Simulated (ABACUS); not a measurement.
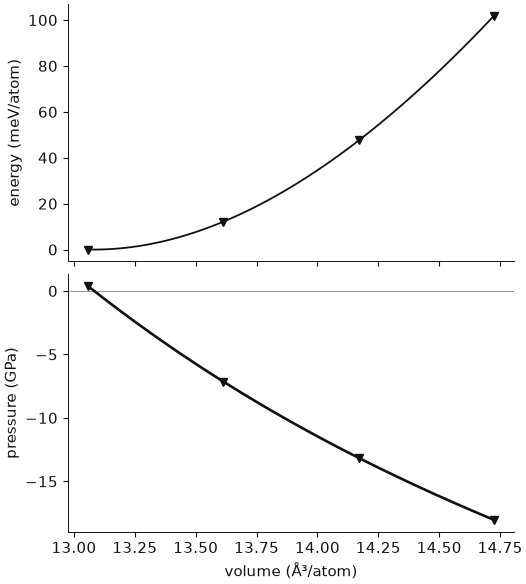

Plotted: energy and pressure against volume for V, space group Im-3m (No. 229).

Structure:
```
CELL_PARAMETERS angstrom
-1.51435 1.51435 1.51435
1.51435 -1.51435 1.51435
1.51435 1.51435 -1.51435
ATOMIC_POSITIONS crystal
V 0.00000 0.00000 0.00000
```

Method: DFT in plane waves or numerical atomic orbitals with pseudopotentials, collinear spins; energies at scaled volumes of the given cell, shape and fractions fixed, counted from the fit's minimum, third-order Birch-Murnaghan fit (ABACUS 3.10.1). Level: TPSS, collinear spin.

k mesh 8×8×8; occupations Fermi–Dirac; smearing width 0.05 eV; potentials SG15 ONCV 1.2 PBE; wave cutoff 1320 eV; density cutoff 5279 eV; program settings basis pw.

How stiff is the solid, and where is its volume at rest?

A third-order Birch–Murnaghan fit gives V0 = 13.08 Å³/atom, B0 = 191 GPa and B′ = 3.8.

Read off the course of the pressure.

It falls from 0.38 GPa at volume 13.06 Å³/atom to −18.04 GPa at 14.72 Å³/atom, and changes sign near 13.09 Å³/atom.

Note: coarse k mesh; the fit and the printed pressures don't fully agree, or the minimum lies near the end of the range.

Timing: 4 of the runs behind this (TPSS equation of state) needed 9.8 to 14 s of wall time each, on 4 MPI ranks of AMD EPYC 9R45 (Zen 5). The hosts were shared with other jobs, which can slow a run.
